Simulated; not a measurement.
# CO2: a jump into a vacancy on the C sites, part 3 of 4

Aim: for CO2, estimate the barrier for vacancy migration on the C sites.

DFT PBE+D3(BJ), scalar-relativistic, plane waves, PAW.

**5. Relaxing the state after the jump**

File input.yaml:

```yaml
crystal:
  lattice:
    - [-5.5911398134, 5.0266817924, 0.0]
    - [5.5911398134, 5.0266817924, 0.0]
    - [0.0, -5.0266817924, -6.7430433132]
  atoms:
    - { symbol: C, position: [0.5, 0.0, 0.0] }
    - { symbol: C, position: [0.0, 0.0, 0.0] }
    - { symbol: C, position: [0.0, 0.5, 0.0] }
    - { symbol: C, position: [1.0, 1.0, 0.5] }
    - { symbol: C, position: [1.0, 0.5, 0.5] }
    - { symbol: C, position: [0.5, 1.0, 0.5] }
    - { symbol: C, position: [0.5, 0.5, 0.5] }
    - { symbol: O, position: [0.6450518689, 0.6450518689, 0.1033812959] }
    - { symbol: O, position: [0.6450518689, 0.1450518689, 0.1033812959] }
    - { symbol: O, position: [0.1450518689, 0.6450518689, 0.1033812959] }
    - { symbol: O, position: [0.1450518689, 0.1450518689, 0.1033812959] }
    - { symbol: O, position: [0.3549481311, 0.3549481311, 0.8966187041] }
    - { symbol: O, position: [0.3549481311, 0.8549481311, 0.8966187041] }
    - { symbol: O, position: [0.8549481311, 0.3549481311, 0.8966187041] }
    - { symbol: O, position: [0.8549481311, 0.8549481311, 0.8966187041] }
    - { symbol: O, position: [0.958329427, 0.958329427, 0.6033812959] }
    - { symbol: O, position: [0.958329427, 0.458329427, 0.6033812959] }
    - { symbol: O, position: [0.458329427, 0.958329427, 0.6033812959] }
    - { symbol: O, position: [0.458329427, 0.458329427, 0.6033812959] }
    - { symbol: O, position: [0.041670573, 0.041670573, 0.3966187041] }
    - { symbol: O, position: [0.041670573, 0.541670573, 0.3966187041] }
    - { symbol: O, position: [0.541670573, 0.041670573, 0.3966187041] }
    - { symbol: O, position: [0.541670573, 0.541670573, 0.3966187041] }
total_charge: -4
basis:
  ecutwfc: 420
kpoints:
  mp_grid: { grid: [4, 4, 4] }
hamiltonian:
  xc: pbe
  dispersion: d3bj
scf:
  occupations: { method: gaussian, width: 0.05 }
output:
  forces: true
  stress: true
  eigenvalues: true
  write_density: true
  write_potential: true
  elf: true
  volumetric_format: npy
relax:
  adjacent_minimum: "off"
  f_tol: 0.02
  max_steps: 50
```

Command:

```
dft run input.yaml --threads 4 --pin off --max-ram 9216MiB --backend cpu --events-out ev --progress --plain --runs-dir out
```

The program printed:

```text
Warning: output.stress: scf.convergence.dr2_threshold = 1e-7 eV (the SCF's general default) is looser than the 2.3e-9 eV advised for a printed stress (1e-10 eV for each atom of the cell: 23). What an SCF threshold leaves in a stress goes as its square root, and in the free energy as the threshold itself, and one threshold admits the most on a small cell: of the crystals measured, under no hybrid functional and no lock of the moments, on runs that ended without the residual-converged pass, on stresses that held no estimate of that error, the worst erred by over 100 MPa in a component at 1e-7 eV an atom and by under 5 at 1e-10. Every solve of this run answers to scf.convergence.dr2_threshold, and the tensor of one is reported: a single SCF on the reported geometry and on this run's grids (its basis.xc_grid and basis.ecutrho_ratio typed), with scf.convergence.dr2_threshold at 2.3e-9 eV or tighter, prints it and tightens no other solve. Else set scf.convergence.dr2_threshold to 2.3e-9 eV or tighter. The threshold is an SCF's pass mark: one that does not reach it within its budget of iterations ends unconverged, or closes short of it on a stop that the run arms, and scf.convergence.dr2_threshold's page says what that costs each kind of run
Warning: RAYON_NUM_THREADS=4 ignored (pool sized by the plan → 4); use --threads N
Engine: dft, aarch64-unknown-linux-gnu
Pseudopotentials: kind: paw
Pseudopotential: C, paw, valence charge 4, recommended cutoff 420 eV (normal), C.paw
Pseudopotential: O, paw, valence charge 6, recommended cutoff 420 eV (normal), O.paw
Functional definition: PBE
  parameter kappa = 0.804
  parameter beta = 0.06672455060314922
  exchange = pbe_x(kappa = kappa, mu = beta*pi^2/3)
  correlation = pbe_c(beta = beta)
Crystal: 23 atoms, lattice volume = 379.025 Å³
Basis set: ecut = 420 eV, 7421 PW (Γ), exchange–correlation on 108×108×120 points (8 copies of the dense FFT grid, shifted against one another)
Bands: 87, of which v1, the nominal top of the filled ones, is band 64 counted from 1 (63 counted from 0)
Symmetry: 4 space group operations
Space group: C2/m (ITA 12), of the structure as read, at distance tolerance 7.2e-5 Å
k-points: 24 of 64
Non-local potential: C, projectors of the file, l = 0: 2, l = 1: 2, l = 2: 1
Non-local potential: O, projectors of the file, l = 0: 2, l = 1: 2, l = 2: 1
PAW form: soft (Blöchl's): semilocal exchange-correlation on the pseudo side does not see the compensation charge
PAW one-centre angular grid: C, 110 points (default); XC on 64 Gauss nodes
PAW one-centre angular grid: O, 110 points (default); XC on 64 Gauss nodes
Initial density: superposition of atomic densities (neutral atoms scaled as one to the charged cell's electrons: chi_scale 0, normalization atom), corrected by the library's trained network
Initial wavefunctions: pseudopotential atomic-orbital guess
Functional: x = pbe(κ = 0.804, μ = 0.2195149727645171), c = pbe(β = 0.06672455060314922)
SCF iter   1: F=—  HF=-10825.162948 eV  |F-HF|=—  |Δ(HF+E_count)|=         —  Δρ=9.19e-2  dr2=5.32e1  ethr=1.77e-3  ⟨swp⟩=6.5  Hψ=9077  notcnv=0  defer=27
preconditioner: auto → Resta (q_TF=auto, 2.277 Å⁻¹)  ε∞=3.1  [insulator: Δε(μ)=3.915 eV  Ē_g=15.022 eV  σ=0.050 eV  W_gap=1.00  n_scr=70 (ndim 8)  ℏωp=21.6 eV  f_vac=0.227  D(μ)=0.00/eV (n_scr^D=0)  ε∞_Penn≈3.1]
SCF iter   2: F=—  HF=-10815.248038 eV  |F-HF|=—  |Δ(HF+E_count)|=    9.91e0  Δρ=1.34e-1  dr2=9.93e1  ethr=1.77e-3  ⟨swp⟩=3.9  Hψ=5130  notcnv=0  defer=391
preconditioner: auto → LDOS  [metal: Δε(μ)=0.003 eV  Ē_g=11.106 eV  σ=0.050 eV  W_gap=0.03  n_scr=70 (ndim 8)  ℏωp=19.1 eV  f_vac=0.208  D(μ)=33.06/eV (n_scr^D=408)  β→1.0]
SCF iter   3: F=—  HF=-10812.113592 eV  |F-HF|=—  |Δ(HF+E_count)|=    3.13e0  Δρ=3.26e-2  dr2=1.43e1  ethr=1.77e-3  ⟨swp⟩=3.2  Hψ=3991  notcnv=0  defer=293
SCF iter   4: F=—  HF=-10810.264492 eV  |F-HF|=—  |Δ(HF+E_count)|=    1.85e0  Δρ=3.64e-2  dr2=5.26e0  ethr=1.77e-3  ⟨swp⟩=2.3  Hψ=3680  notcnv=0  defer=369
SCF iter   5: F=—  HF=-10809.984668 eV  |F-HF|=—  |Δ(HF+E_count)|=   2.80e-1  Δρ=2.83e-2  dr2=6.49e0  ethr=1.77e-3  ⟨swp⟩=2.2  Hψ=2937  notcnv=0  defer=346
SCF iter   6: F=—  HF=-10809.712024 eV  |F-HF|=—  |Δ(HF+E_count)|=   2.73e-1  Δρ=1.33e-2  dr2=1.46e0  ethr=1.77e-3  ⟨swp⟩=2.1  Hψ=1941  notcnv=0  defer=346
SCF iter   7: F=—  HF=-10809.642599 eV  |F-HF|=—  |Δ(HF+E_count)|=   6.94e-2  Δρ=2.86e-3  dr2=2.43e-2  ethr=1.14e-3  ⟨swp⟩=1.7  Hψ=2471  notcnv=0  defer=343
SCF iter   8: F=—  HF=-10809.643621 eV  |F-HF|=—  |Δ(HF+E_count)|=   1.02e-3  Δρ=4.18e-3  dr2=1.19e-1  ethr=1.90e-5  ⟨swp⟩=2.2  Hψ=3111  notcnv=0  defer=352
SCF iter   9: F=—  HF=-10809.637941 eV  |F-HF|=—  |Δ(HF+E_count)|=   5.68e-3  Δρ=9.52e-4  dr2=3.63e-3  ethr=1.90e-5  ⟨swp⟩=2.0  Hψ=1904  notcnv=0  defer=352
SCF iter  10: F=—  HF=-10809.637686 eV  |F-HF|=—  |Δ(HF+E_count)|=   2.55e-4  Δρ=3.88e-4  dr2=7.66e-4  ethr=2.84e-6  ⟨swp⟩=1.7  Hψ=2112  notcnv=0  defer=352
SCF iter  11: F=—  HF=-10809.637628 eV  |F-HF|=—  |Δ(HF+E_count)|=   5.74e-5  Δρ=1.77e-4  dr2=1.29e-4  ethr=5.98e-7  ⟨swp⟩=2.0  Hψ=2748  notcnv=0  defer=352
SCF iter  12: F=—  HF=-10809.637606 eV  |F-HF|=—  |Δ(HF+E_count)|=   2.18e-5  Δρ=6.83e-5  dr2=2.61e-5  ethr=1.01e-7  ⟨swp⟩=2.0  Hψ=2841  notcnv=0  defer=352
SCF iter  13: F=-10809.637602 eV  HF=-10809.637604 eV  |F-HF|=2.21e-6  |Δ(HF+E_count)|=   2.08e-6  Δρ=3.63e-5  dr2=3.12e-6  ethr=7.81e-9  ⟨swp⟩=22.7  Hψ=20693  notcnv=0
SCF 1 converged in 13 iterations: F = -10809.637602 eV  dr2 = 3.12e-6
relax step   1: F+E_penalty+E_count = -10809.63760211 eV  Δ(F+E_penalty+E_count) = +0.000e0 eV  max|allowed force component| = 8.068e-1 eV/Å  Δτ_max = 0.0000 Å  (13 SCF iters, dr2 threshold 1.00e-5 eV, accepted)
[... from here on, the SCF cycles and remarks between the steps are left out ...]
relax step   2: F+E_penalty+E_count = -10810.05213555 eV  Δ(F+E_penalty+E_count) = -4.145e-1 eV  max|allowed force component| = 8.813e-1 eV/Å  Δτ_max = 0.1950 Å  (8 SCF iters, dr2 threshold 4.07e-5 eV, accepted)
relax step   3: F+E_penalty+E_count = -10810.47524365 eV  Δ(F+E_penalty+E_count) = -4.231e-1 eV  max|allowed force component| = 8.132e-1 eV/Å  Δτ_max = 0.1902 Å  (13 SCF iters, dr2 threshold 4.85e-5 eV, accepted)
relax step   4: F+E_penalty+E_count = -10810.86656751 eV  Δ(F+E_penalty+E_count) = -3.913e-1 eV  max|allowed force component| = 6.064e-1 eV/Å  Δτ_max = 0.1977 Å  (12 SCF iters, dr2 threshold 1.00e-4 eV, accepted)
relax step   5: F+E_penalty+E_count = -10811.23743163 eV  Δ(F+E_penalty+E_count) = -3.709e-1 eV  max|allowed force component| = 4.644e-1 eV/Å  Δτ_max = 0.1937 Å  (12 SCF iters, dr2 threshold 1.00e-4 eV, accepted)
relax step   6: F+E_penalty+E_count = -10811.55237556 eV  Δ(F+E_penalty+E_count) = -3.149e-1 eV  max|allowed force component| = 6.637e-1 eV/Å  Δτ_max = 0.1957 Å  (10 SCF iters, dr2 threshold 1.00e-4 eV, accepted)
relax step   7: F+E_penalty+E_count = -10811.83935877 eV  Δ(F+E_penalty+E_count) = -2.870e-1 eV  max|allowed force component| = 1.069e0 eV/Å  Δτ_max = 0.1952 Å  (8 SCF iters, dr2 threshold 1.00e-4 eV, accepted)
relax step   8: F+E_penalty+E_count = -10812.10079430 eV  Δ(F+E_penalty+E_count) = -2.614e-1 eV  max|allowed force component| = 8.887e-1 eV/Å  Δτ_max = 0.1952 Å  (7 SCF iters, dr2 threshold 1.00e-4 eV, accepted)
relax step   9: F+E_penalty+E_count = -10812.32567599 eV  Δ(F+E_penalty+E_count) = -2.249e-1 eV  max|allowed force component| = 2.408e-1 eV/Å  Δτ_max = 0.1923 Å  (7 SCF iters, dr2 threshold 1.00e-4 eV, accepted)
relax step  10: F+E_penalty+E_count = -10812.42335439 eV  Δ(F+E_penalty+E_count) = -9.768e-2 eV  max|allowed force component| = 5.250e-1 eV/Å  Δτ_max = 0.2000 Å  (11 SCF iters, dr2 threshold 4.26e-6 eV, accepted)
relax step  11: F+E_penalty+E_count = -10812.42320323 eV  Δ(F+E_penalty+E_count) = +1.512e-4 eV  max|allowed force component| = 6.321e-1 eV/Å  Δτ_max = 0.1626 Å  (7 SCF iters, dr2 threshold 2.02e-5 eV, rejected (line search))
relax step  12: F+E_penalty+E_count = -10812.42335736 eV  Δ(F+E_penalty+E_count) = -2.960e-6 eV  max|allowed force component| = 5.253e-1 eV/Å  Δτ_max = 0.0000 Å  (9 SCF iters, accepted)
relax step  13: F+E_penalty+E_count = -10812.42328090 eV  Δ(F+E_penalty+E_count) = +7.646e-5 eV  max|allowed force component| = 6.321e-1 eV/Å  Δτ_max = 0.1626 Å  (7 SCF iters, dr2 threshold 1.00e-4 eV, rejected (line search))
relax step  14: F+E_penalty+E_count = -10812.47189748 eV  Δ(F+E_penalty+E_count) = -4.854e-2 eV  max|allowed force component| = 1.469e-1 eV/Å  Δτ_max = 0.0793 Å  (10 SCF iters, accepted)
relax step  15: F+E_penalty+E_count = -10812.48002516 eV  Δ(F+E_penalty+E_count) = -8.128e-3 eV  max|allowed force component| = 2.810e-2 eV/Å  Δτ_max = 0.1000 Å  (7 SCF iters, dr2 threshold 1.69e-6 eV, accepted)
relax step  16: F+E_penalty+E_count = -10812.48055109 eV  Δ(F+E_penalty+E_count) = -5.259e-4 eV  max|allowed force component| = 4.067e-3 eV/Å  Δτ_max = 0.0126 Å  (7 SCF iters, accepted)
SCF converged after 7 iterations
Free energy (F): -10812.480551 eV
Harris-Foulkes:  -10812.480551 eV  (|F-HF|=2.77e-9)
Internal energy: -10812.478100 eV  (E = F + TS)
E sigma→0 (E₀):  -10812.479326 eV
Entropy (-TS):   -0.002451 eV (-0.107 meV/atom)
Fermi energy:    3.355498 eV
--- Per-component energies (eV) ---
  E_band       = -1182.494240
  E_kinetic    = 3421.954683
  E_local      = -10055.907917  (includes V_loc(G=0)·N_el)
  E_nonlocal   = 975.123654
  E_hartree    = 3507.072727
  E_xc         = -1512.804612
  E_vxc        = -1914.506825  (∫ρ·V_xc dr)
  E_paw        = -3227.724623  (= ΣΔE_a)
  E_vpaw       = -623.341858  (= ΣTr[D̂ρ^β])
  E_aug_tail   = 0.039209  (compensation charges beyond the density's cutoff)
  E_ewald      = -3918.801058
  E_disp       = -1.430163  (pairwise vdW)
  E_smearing   = -0.002451  (= −TS)
  E_closure    = 0.000000  (closes the sum)
  E_deformation_potential = -25.761235  (in the stress; not in F)
  Σ components = -10812.480551   (vs F -10812.480551, Δ=0.00e0)
--- Forces (eV/Å), atoms counted from 1 ---
  atom   1  C     -0.00000000     0.00000000     0.00000000
  atom   2  C     -0.00000000     0.00000000    -0.00000000
  atom   3  C     -0.00000000     0.00000000     0.00000000
  atom   4  C      0.00000000     0.00000000     0.00000000
  atom   5  C      0.00000000     0.00000000    -0.00000000
  atom   6  C      0.00000000     0.00000000     0.00000000
  atom   7  C      0.00000000     0.00000000     0.00000000
  atom   8  O     -0.00000000     0.00116762    -0.00083011
  atom   9  O     -0.00047052     0.00005051     0.00119046
  atom  10  O      0.00047052     0.00005051     0.00119046
  atom  11  O      0.00000000     0.00017424     0.00137167
  atom  12  O      0.00000000    -0.00116762     0.00083011
  atom  13  O      0.00047052    -0.00005051    -0.00119046
  atom  14  O     -0.00047052    -0.00005051    -0.00119046
  atom  15  O     -0.00000000    -0.00017424    -0.00137167
  atom  16  O     -0.00000000    -0.00195399     0.00163101
  atom  17  O     -0.00011335    -0.00272759    -0.00128078
  atom  18  O      0.00011335    -0.00272759    -0.00128078
  atom  19  O      0.00000000     0.00291564     0.00406673
  atom  20  O      0.00000000     0.00195399    -0.00163101
  atom  21  O      0.00011335     0.00272759     0.00128078
  atom  22  O     -0.00011335     0.00272759     0.00128078
  atom  23  O     -0.00000000    -0.00291564    -0.00406673
  max |Σ_I F_I| component: 8.67e-19 eV/Å
--- Stress (GPa, compression-positive) ---
       -2.458587       0.000000       0.000000
        0.000000      -1.499599       0.589779
        0.000000       0.589772      -1.878801
  P = ⅓ Tr σ = -1.9457 GPa (-19.457 kbar)
--- Band table (eV; the first three rows and the last of 24) ---
  k-point 0: bands = ["-24.8301", "-24.8047", "-24.4511", "-23.8367", "-23.8262", "-23.4605", "-23.1907", "-23.1820", "-22.2973", "-22.2256", "-22.2151", "-22.1758", "-21.3325", "-21.2079", "-11.3541", "-11.2375", "-9.7443", "-9.5813", "-9.1769", "-8.9664", "-8.6864", "-8.5548", "-8.5095", "-8.4720", "-8.3784", "-8.3293", "-8.3232", "-7.9478", "-7.8205", "-7.8047", "-7.6991", "-7.4216", "-7.1353", "-7.0340", "-6.9387", "-6.8204", "-6.6709", "-6.5281", "-6.4926", "-6.1858", "-6.0829", "-5.9364", "-5.6449", "-5.4985", "-4.9915", "-4.9271", "-4.8391", "-4.7131", "-4.2837", "-4.2742", "-3.5022", "-3.3046", "-3.2240", "-3.1634", "-2.8157", "-2.5961", "-2.5117", "-2.0336", "2.6772", "2.8569", "3.0369", "3.1097", "3.1452", "3.2617", "3.3127", "3.4961", "3.7507", "3.7885", "3.9397", "4.4677", "4.4862", "5.0157", "5.2316", "5.4493", "5.4528", "5.5017", "5.7324", "5.9087", "6.0820", "6.2046", "6.5923", "6.6127", "7.0570", "7.6621", "7.8064", "8.2966", "8.5806"]
[... 3 lines left out ...]
--- Relaxed structure (16 steps of the walk, 14 accepted, 0 SCFs on fresh bases) ---
  F+E_penalty+E_count = -10812.48055109 eV   max|allowed force component| = 4.067e-3 eV/Å
  atoms:
    - { symbol: C, position: [0.5, 4.97394973632433e-19, 9.94789947264866e-19] }
    - { symbol: C, position: [1.534094786433748e-19, 3.1528579512034753e-19, 9.947899472648651e-19] }
    - { symbol: C, position: [4.973949736324333e-19, 0.5, 9.947899472648667e-19] }
    - { symbol: C, position: [1.0, 1.0, 0.5000000000000001] }
    - { symbol: C, position: [1.0, 0.5, 0.5000000000000001] }
    - { symbol: C, position: [0.5, 1.0, 0.5000000000000001] }
    - { symbol: C, position: [0.5, 0.5, 0.5000000000000001] }
    - { symbol: O, position: [0.815471862980975, 0.815471862980975, 0.11639534831559016] }
    - { symbol: O, position: [0.6255970109884336, 0.1617227744528626, 0.10357197945745503] }
    - { symbol: O, position: [0.1617227744528626, 0.6255970109884336, 0.10357197945745503] }
    - { symbol: O, position: [0.1211928380233509, 0.1211928380233509, 0.165766386936442] }
    - { symbol: O, position: [0.1845281370190251, 0.1845281370190251, 0.88360465168441] }
    - { symbol: O, position: [0.3744029890115666, 0.8382772255471376, 0.896428020542545] }
    - { symbol: O, position: [0.8382772255471376, 0.3744029890115666, 0.896428020542545] }
    - { symbol: O, position: [0.8788071619766492, 0.8788071619766492, 0.8342336130635583] }
    - { symbol: O, position: [0.8785192811009124, 0.8785192811009124, 0.4920412014841967] }
    - { symbol: O, position: [0.9237518344364837, 0.4690971331235313, 0.5872750429273786] }
    - { symbol: O, position: [0.4690971331235313, 0.9237518344364837, 0.5872750429273786] }
    - { symbol: O, position: [0.47403685449739974, 0.47403685449739974, 0.6182803263483719] }
    - { symbol: O, position: [0.12148071889908768, 0.12148071889908768, 0.5079587985158034] }
    - { symbol: O, position: [0.07624816556351655, 0.5309028668764688, 0.41272495707262147] }
    - { symbol: O, position: [0.5309028668764688, 0.07624816556351655, 0.41272495707262147] }
    - { symbol: O, position: [0.5259631455026005, 0.5259631455026005, 0.38171967365162845] }
```

Wall time 5.9 min (4 threads of Arm Neoverse V1, shared host); peak memory 1.4 GiB.

Relaxation path:

```csv
step,E - E(step 1) (eV/cell),largest force component (eV/Å)
1,0.0000,0.8068
2,-0.4145,0.8813
3,-0.8376,0.8132
4,-1.2290,0.6064
5,-1.5998,0.4644
6,-1.9148,0.6637
7,-2.2018,1.0691
8,-2.4632,0.8887
9,-2.6881,0.2408
10,-2.7858,0.5250
11,-2.7856,0.6321
12,-2.7858,0.5253
13,-2.7857,0.6321
14,-2.8343,0.1469
15,-2.8424,0.0281
16,-2.8429,0.0041
```

Step 1 is the start. Steps 11, 13 were tried and not accepted.

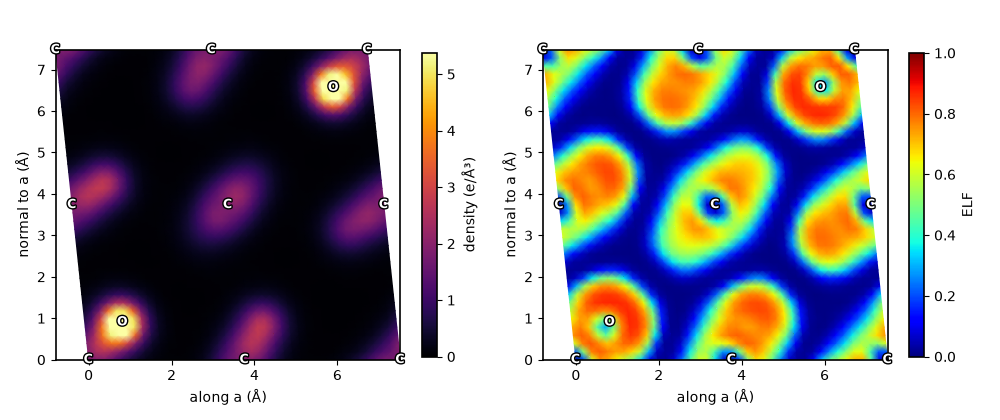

Density (left) and ELF (right) in a lattice plane of the grid's cell (edges 7.52 and 7.52 Å, at 0.492 of the third edge), which holds C and O. Only atoms in the plane are labelled; the density scale stops at 5.38 e/Å³. Both are smooth fields of the valence electrons: close to the nuclei they are not physical.

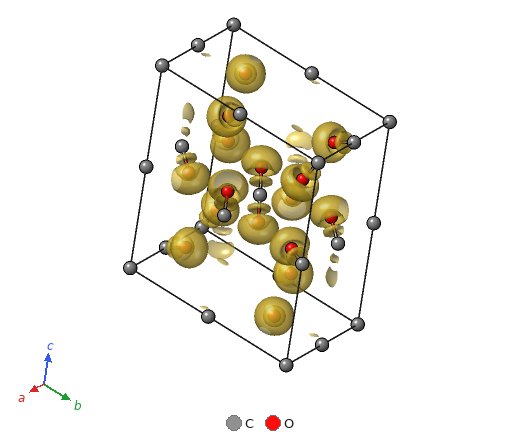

Surface of ELF = 0.78, drawn in one cell.

Maxima of ELF outside the ion cores: 0.89 beside O, off the lines to its neighbours, 0.6 Å from O; 0.84 in the shell around O, 0.6 Å from O; 0.83 on the C–O line, 0.6 Å from C.

[end of part 3 of 4]
